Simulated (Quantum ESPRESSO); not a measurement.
# Bands by layer and vacuum level of bilayer T-SnBr2, part 3 of 8

Wanted: the bands by layer, the work function or ionisation potential, and valence spectra of bilayer T-SnBr2.

Quantum ESPRESSO 7.5; DFT, PBEsol, plane waves, ultrasoft GBRV pseudopotentials, scalar-relativistic (the session's first sound run).

So far, gap on the k-mesh (eV): step 2 (the crystal that the slab is cut from) 1.83.

## 4. Self-consistent run

The self-consistent run comes first.

scf.in

```
&control
  calculation = 'scf'
  prefix = 'pes'
  outdir = './tmp'
  pseudo_dir = './pp'
  tprnfor = .true.
/
&system
  ibrav = 0
  nat = 6
  ntyp = 2
  ecutwfc = 40.0
  ecutrho = 200.0
  occupations = 'smearing'
  nbnd = 40
  smearing = 'fd'
  degauss = 0.00147
/
&electrons
  conv_thr = 3.6e-08
  mixing_beta = 0.3
  electron_maxstep = 120
  mixing_mode = 'local-TF'
/
ATOMIC_SPECIES
Br 79.9040 br_pbesol_v1.4.uspp.F.UPF
Sn 118.7100 sn_pbesol_v1.4.uspp.F.UPF
CELL_PARAMETERS angstrom
 4.329809940 0.000000000 0.000000000
 -2.164904970 3.749723650 0.000000000
 0.000000000 0.000000000 24.905508420
ATOMIC_POSITIONS crystal
Br 0.333333330 0.666666670 0.685465140
Sn 0.000000000 0.000000000 0.620422390
Br 0.666666670 0.333333330 0.555579300
Br 0.333333330 0.666666670 0.444420700
Sn 0.000000000 0.000000000 0.379577610
Br 0.666666670 0.333333330 0.314534860
K_POINTS automatic
6 6 1 0 0 0
```

Launch:

```bash
OMP_NUM_THREADS=1 mpirun -n 4 pw.x -nk 4 -in scf.in > scf.out
```

Log:

```text
[banner, memory and clock lines left out]
Program PWSCF v.7.5 starts

          URL

     Message from routine setup:
     using ibrav=0 with symmetry is DISCOURAGED, use correct ibrav instead

     G-vector sticks info

     bravais-lattice index     =            0
     lattice parameter (alat)  =       8.1822  a.u.
     unit-cell volume          =    2728.7271 (a.u.)^3
     number of atoms/cell      =            6
     number of atomic types    =            2
     number of electrons       =        56.00
     number of Kohn-Sham states=           40
     kinetic-energy cutoff     =      40.0000  Ry
     charge density cutoff     =     200.0000  Ry
     scf convergence threshold =      3.6E-08
     mixing beta               =       0.3000
     number of iterations used =            8  local-TF  mixing
     Exchange-correlation= SLA  PW   PSX  PSC
                           (   1   4  10   8   0   0   0)

     celldm(1)=   8.182155  celldm(2)=   0.000000  celldm(3)=   0.000000
     celldm(4)=   0.000000  celldm(5)=   0.000000  celldm(6)=   0.000000

     crystal axes: (cart. coord. in units of alat)
               a(1) = (   1.000000   0.000000   0.000000 )
               a(2) = (  -0.500000   0.866025   0.000000 )
               a(3) = (   0.000000   0.000000   5.752102 )

     reciprocal axes: (cart. coord. in units 2 pi/alat)
               b(1) = (  1.000000  0.577351 -0.000000 )
               b(2) = (  0.000000  1.154701  0.000000 )
               b(3) = (  0.000000 -0.000000  0.173849 )

     PseudoPot. # 1 for Br read from file:
     ./pp/br_pbesol_v1.4.uspp.F.UPF
     Pseudo is Ultrasoft + core correction, Zval =  7.0
     Generated by new atomic code, or converted to UPF format
     Using radial grid of  879 points,  6 beta functions with:
                l(1) =   0
                l(2) =   0
                l(3) =   1
                l(4) =   1
                l(5) =   2
                l(6) =   2
     Q(r) pseudized with  8 coefficients,  rinner =    1.200   1.200   1.200
                                                       1.200   1.200

     PseudoPot. # 2 for Sn read from file:
     ./pp/sn_pbesol_v1.4.uspp.F.UPF
     Pseudo is Ultrasoft + core correction, Zval = 14.0
     Generated by new atomic code, or converted to UPF format
     Using radial grid of  891 points,  6 beta functions with:
                l(1) =   0
                l(2) =   0
                l(3) =   1
                l(4) =   1
                l(5) =   2
                l(6) =   2
     Q(r) pseudized with  8 coefficients,  rinner =    1.350   1.350   1.350
                                                       1.350   1.350

     atomic species   valence    mass     pseudopotential
     Br                7.00    79.90400     Br( 1.00)
     Sn               14.00   118.71000     Sn( 1.00)

     12 Sym. Ops., with inversion, found

   Cartesian axes

     site n.     atom                  positions (alat units)
         1        Br     tau(   1) = (  -0.0000000   0.5773500   3.9428654  )
         2        Sn     tau(   2) = (   0.0000000   0.0000000   3.5687329  )
         3        Br     tau(   3) = (   0.5000000   0.2886750   3.1957488  )
         4        Br     tau(   4) = (  -0.0000000   0.5773500   2.5563532  )
         5        Sn     tau(   5) = (   0.0000000   0.0000000   2.1833691  )
         6        Br     tau(   6) = (   0.5000000   0.2886750   1.8092366  )

     number of k points=     7  Fermi-Dirac smearing, width (Ry)=  0.0015
                       cart. coord. in units 2pi/alat
        k(    1) = (   0.0000000   0.0000000   0.0000000), wk =   0.0555556
        k(    2) = (   0.0000000   0.1924502   0.0000000), wk =   0.3333333
        k(    3) = (   0.0000000   0.3849004   0.0000000), wk =   0.3333333
        k(    4) = (   0.0000000  -0.5773505   0.0000000), wk =   0.1666667
        k(    5) = (   0.1666667   0.2886753   0.0000000), wk =   0.3333333
        k(    6) = (   0.1666667   0.4811254   0.0000000), wk =   0.6666667
        k(    7) = (   0.3333333   0.5773505   0.0000000), wk =   0.1111111

     Dense  grid:   130459 G-vectors     FFT dimensions: (  40,  40, 216)

     Smooth grid:    93489 G-vectors     FFT dimensions: (  36,  36, 192)

     Initial potential from superposition of free atoms

     starting charge      53.9998, renormalised to      56.0000

     negative rho (up, down):  2.513E-04 0.000E+00
     Starting wfcs are   34 randomized atomic wfcs +    6 random wfcs

     per-process dynamical memory:   103.1 Mb

     Self-consistent Calculation

     iteration #  1     ecut=    40.00 Ry     beta= 0.30
     Davidson diagonalization with overlap
     ethr =  1.00E-02,  avg # of iterations =  9.9

     Threshold (ethr) on eigenvalues was too large:
     Diagonalizing with lowered threshold

     Davidson diagonalization with overlap
     ethr =  9.44E-04,  avg # of iterations =  2.0

     negative rho (up, down):  2.168E-04 0.000E+00

     total energy              =    -480.35750380 Ry
     estimated scf accuracy    <       0.59653602 Ry

     iteration #  2     ecut=    40.00 Ry     beta= 0.30
     Davidson diagonalization with overlap
     ethr =  1.07E-03,  avg # of iterations =  1.3

     negative rho (up, down):  1.357E-03 0.000E+00

     total energy              =    -480.08475775 Ry
     estimated scf accuracy    <       0.40297637 Ry

     iteration #  3     ecut=    40.00 Ry     beta= 0.30
     Davidson diagonalization with overlap
     ethr =  7.20E-04,  avg # of iterations =  3.6

     negative rho (up, down):  2.130E-03 0.000E+00

     total energy              =    -480.17876584 Ry
     estimated scf accuracy    <       0.02460180 Ry

     iteration #  4     ecut=    40.00 Ry     beta= 0.30
     Davidson diagonalization with overlap
     c_bands:  1 eigenvalues not converged
     c_bands:  1 eigenvalues not converged
     ethr =  4.39E-05,  avg # of iterations = 18.0

     negative rho (up, down):  3.716E-03 0.000E+00

     total energy              =    -480.18257018 Ry
     estimated scf accuracy    <       0.00854324 Ry

     iteration #  5     ecut=    40.00 Ry     beta= 0.30
     Davidson diagonalization with overlap
     ethr =  1.53E-05,  avg # of iterations =  9.6

     negative rho (up, down):  4.392E-03 0.000E+00

     total energy              =    -480.18578831 Ry
     estimated scf accuracy    <       0.00078325 Ry

     iteration #  6     ecut=    40.00 Ry     beta= 0.30
     Davidson diagonalization with overlap
     ethr =  1.40E-06,  avg # of iterations = 14.4

     negative rho (up, down):  4.837E-03 0.000E+00

     total energy              =    -480.18502959 Ry
     estimated scf accuracy    <       0.00227130 Ry

     iteration #  7     ecut=    40.00 Ry     beta= 0.30
     Davidson diagonalization with overlap
     ethr =  1.40E-06,  avg # of iterations =  3.0

     negative rho (up, down):  4.663E-03 0.000E+00

     total energy              =    -480.18560223 Ry
     estimated scf accuracy    <       0.00012018 Ry

     iteration #  8     ecut=    40.00 Ry     beta= 0.30
     Davidson diagonalization with overlap
     ethr =  2.15E-07,  avg # of iterations =  4.3

     negative rho (up, down):  3.107E-03 0.000E+00

     total energy              =    -480.18569024 Ry
     estimated scf accuracy    <       0.00010053 Ry

     iteration #  9     ecut=    40.00 Ry     beta= 0.30
     Davidson diagonalization with overlap
     ethr =  1.80E-07,  avg # of iterations =  6.7

     negative rho (up, down):  2.653E-03 0.000E+00

     total energy              =    -480.18550805 Ry
     estimated scf accuracy    <       0.00042369 Ry

     iteration # 10     ecut=    40.00 Ry     beta= 0.30
     Davidson diagonalization with overlap
     ethr =  1.80E-07,  avg # of iterations =  7.3

     negative rho (up, down):  1.476E-03 0.000E+00

     total energy              =    -480.18555453 Ry
     estimated scf accuracy    <       0.00003974 Ry

     iteration # 11     ecut=    40.00 Ry     beta= 0.30
     Davidson diagonalization with overlap
     ethr =  7.10E-08,  avg # of iterations =  9.7

     negative rho (up, down):  6.411E-04 0.000E+00

     total energy              =    -480.18553834 Ry
     estimated scf accuracy    <       0.00003369 Ry

     iteration # 12     ecut=    40.00 Ry     beta= 0.30
     Davidson diagonalization with overlap
     ethr =  6.02E-08,  avg # of iterations =  9.4

     negative rho (up, down):  1.860E-04 0.000E+00

     total energy              =    -480.18553431 Ry
     estimated scf accuracy    <       0.00001222 Ry

     iteration # 13     ecut=    40.00 Ry     beta= 0.30
     Davidson diagonalization with overlap
     ethr =  2.18E-08,  avg # of iterations =  7.7

     negative rho (up, down):  1.347E-04 0.000E+00

     total energy              =    -480.18553464 Ry
     estimated scf accuracy    <       0.00000289 Ry

     iteration # 14     ecut=    40.00 Ry     beta= 0.30
     Davidson diagonalization with overlap
     ethr =  5.17E-09,  avg # of iterations =  3.7

     negative rho (up, down):  1.234E-04 0.000E+00

     total energy              =    -480.18553433 Ry
     estimated scf accuracy    <       0.00000151 Ry

     iteration # 15     ecut=    40.00 Ry     beta= 0.30
     Davidson diagonalization with overlap
     ethr =  2.70E-09,  avg # of iterations =  4.1

     negative rho (up, down):  1.213E-04 0.000E+00

     total energy              =    -480.18553479 Ry
     estimated scf accuracy    <       0.00000008 Ry

     iteration # 16     ecut=    40.00 Ry     beta= 0.30
     Davidson diagonalization with overlap
     ethr =  1.37E-10,  avg # of iterations =  6.6

     negative rho (up, down):  9.938E-05 0.000E+00

     End of self-consistent calculation

          k = 0.0000 0.0000 0.0000 ( 11633 PWs)   bands (ev):

   -21.9840 -21.9839 -21.9789 -21.9789 -21.9789 -21.9789 -21.9703 -21.9703
   -21.9703 -21.9703 -15.8297 -15.6875 -15.4150 -15.2904  -7.3694  -7.2491
    -3.4673  -3.3072  -3.3072  -3.1717  -3.1717  -3.1001  -3.1001  -3.0160
    -3.0160  -2.8340  -2.2550  -1.6049   0.5123   0.6908   2.0852   2.0852
     2.2227   2.2227   4.4635   4.5878   5.3118   6.0932   6.2737   6.6390

          k = 0.0000 0.1925 0.0000 ( 11646 PWs)   bands (ev):

   -21.9840 -21.9840 -21.9819 -21.9818 -21.9786 -21.9786 -21.9706 -21.9706
   -21.9678 -21.9678 -15.7472 -15.6166 -15.3697 -15.2611  -7.4264  -7.3745
    -4.1889  -3.8671  -3.6309  -3.5985  -3.4849  -3.4143  -3.1643  -3.0496
    -2.9023  -2.7113  -1.6904  -1.5397   1.1110   1.2900   1.9678   2.2435
     2.3372   2.4895   4.7723   4.8808   5.4939   5.6282   5.8518   6.4551

          k = 0.0000 0.3849 0.0000 ( 11660 PWs)   bands (ev):

   -21.9934 -21.9933 -21.9796 -21.9795 -21.9790 -21.9789 -21.9700 -21.9700
   -21.9619 -21.9619 -15.5540 -15.4581 -15.2860 -15.2212  -7.6751  -7.6188
    -5.0083  -4.6620  -4.0590  -4.0337  -3.8669  -3.6639  -3.1189  -3.1147
    -2.9060  -2.8651  -1.8275  -1.5020   1.3809   1.6739   2.7117   2.8023
     2.9017   3.0324   4.6194   5.1279   5.5663   5.6115   6.3638   6.5258

          k = 0.0000-0.5774 0.0000 ( 11686 PWs)   bands (ev):

   -21.9981 -21.9980 -21.9793 -21.9793 -21.9790 -21.9790 -21.9691 -21.9690
[...]
k = 0.1667 0.2887 0.0000 ( 11646 PWs)   bands (ev):

[...]
k = 0.1667 0.4811 0.0000 ( 11672 PWs)   bands (ev):

[...]
-5.1201  -4.7950  -4.5874  -4.3933  -4.0448  -3.9065  -3.3726  -3.1961
    -2.9241  -2.8387  -1.5915  -1.4690   1.9870   2.1284   2.6696   2.8043
     3.0385   3.2640   4.8090   5.4069   6.1203   6.2850   6.3867   6.9114

          k = 0.3333 0.5774 0.0000 ( 11700 PWs)   bands (ev):

   -21.9889 -21.9889 -21.9887 -21.9887 -21.9761 -21.9760 -21.9655 -21.9655
   -21.9655 -21.9655 -15.3133 -15.3133 -15.2596 -15.2596  -7.8279  -7.7755
    -4.9627  -4.9627  -4.6378  -4.6378  -4.5026  -4.2208  -3.3320  -3.3320
    -2.8448  -2.8448  -1.5708  -1.2177   2.4560   2.4561   2.8740   2.8740
     3.0412   3.1852   5.5664   6.2504   6.2504   6.4119   6.6030   6.6031

     the Fermi energy is    -0.1318 ev

!    total energy              =    -480.18553492 Ry
     estimated scf accuracy    <       0.00000001 Ry
     smearing contrib. (-TS)   =      -0.00000000 Ry
     internal energy E=F+TS    =    -480.18553492 Ry

     The total energy is F=E-TS. E is the sum of the following terms:
     one-electron contribution =   -1788.19798009 Ry
     hartree contribution      =     910.86854370 Ry
     xc contribution           =    -163.60618204 Ry
     ewald contribution        =     560.75008350 Ry

     convergence has been achieved in  16 iterations

     negative rho (up, down):  9.938E-05 0.000E+00

     Forces acting on atoms (cartesian axes, Ry/au):

     atom    1 type  1   force =     0.00000000    0.00000000    0.00185063
     atom    2 type  2   force =     0.00000000    0.00000000    0.00154365
     atom    3 type  1   force =     0.00000000    0.00000000    0.00042934
     atom    4 type  1   force =     0.00000000    0.00000000   -0.00042934
     atom    5 type  2   force =    -0.00000000   -0.00000000   -0.00154365
     atom    6 type  1   force =     0.00000000   -0.00000000   -0.00185063

     Total force =     0.003462     Total SCF correction =     0.000237

     XML data file, charge density, pseudopotentials, collected wavefunctions

                                        0.00s GPU  (     290 calls)
```

Run time: 43 s. Hardware: 4 MPI ranks of AMD EPYC 9R14 (Zen 4), shared host; 2.8 min of CPU time.

Numbers from this step:

```yaml
free_energy: -6533.2570 eV
fermi_energy: -0.1318 eV
```

## 5. Planar potential and vacuum level

pp.x writes the bare plus Hartree potential and average.x takes its planar mean, whose flat part in the vacuum is the vacuum level.

pp.in

```
&inputpp
  prefix = 'pes'
  outdir = './tmp'
  filplot = 'v.dat'
  plot_num = 11
/
```

average.in

```
1
v.dat
1.0
400
3
3.779
```

Launch:

```bash
OMP_NUM_THREADS=1 pp.x -in pp.in > pp.out
OMP_NUM_THREADS=1 average.x < average.in > average.out
```

Log:

```text
[banner, memory and clock lines left out]
Program POST-PROC v.7.5 starts

          URL

     ./tmp/pes.save/

     IMPORTANT: XC functional enforced from input :
     Exchange-correlation= PBESOL
                           (   1   4  10   8   0   0   0)
     Any further DFT definition will be discarded
     Please, verify this is what you really want

     G-vector sticks info

     negative rho (up, down):  9.938E-05 0.000E+00

     Calling punch_plot, plot_num =  11
     Writing data to file  v.dat
     Message from routine chdens:
     namelist plot not found or invalid, exiting
```

Run time: 4 s. Hardware: 1 MPI rank.

Numbers from this step:

* ionisation potential, upper face: 6.170 eV
* upper vacuum level less the lowest empty level (Kohn–Sham affinity): 4.440 eV
* ionisation potential, lower face: 6.170 eV

The planar mean, electrostatic potential oscillates, so the rows of the table below give means over windows of 2.5 Å about each position, cut where the curve ends. Its maxima inside the range that stand out by 2 % of the span (Å: eV): 7.8: 7.26, 11.1: 7.26, 12.5: 5.31, 13.8: 7.26, 17.1: 7.26. Its minima: 7.3: 1.50, 9.5: -7.45, 11.6: 1.47, 13.3: 1.47, 15.4: -7.45, 17.6: 1.50.

From the valence-band maximum. The planar mean, electrostatic potential by z; means over each step:

| z (Å) | planar mean, electrostatic potential (eV) |
| --- | --- |
| 0.0 | 6.17 |
| 2.5 | 6.17 |
| 5.0 | 6.14 |
| 7.5 | 3.36 |
| 10.0 | -2.00 |
| 12.5 | 3.90 |
| 15.0 | -2.33 |
| 17.5 | 3.66 |
| 20.0 | 6.15 |
| 22.5 | 6.17 |

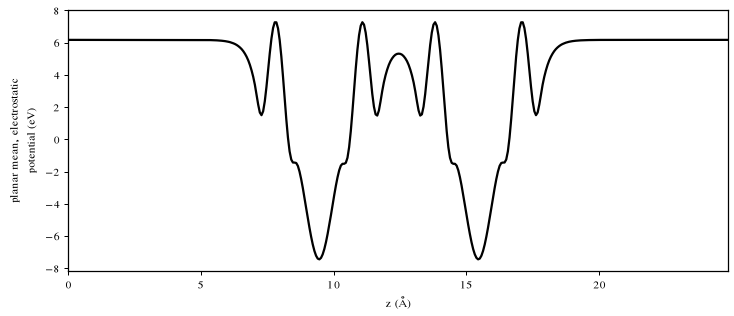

Planar mean, electrostatic potential against z.

(Part 3 of 8 ends here.)

[Logs are printed without paths, hosts, clocks, repeated set-up lines and the standing remarks that a program may print on its own settings, such as how far it seeks lower states.]

[Hosts, paths, dates, database ids (printed as entryN), source tags and the programs' standing remarks are cut or masked in the printed files.]

[Maps of the electrostatic potential energy from the unnamed code leave out the sawtooth potential of an applied field or a dipole correction, so their vacuum need not be flat; work functions include it.]
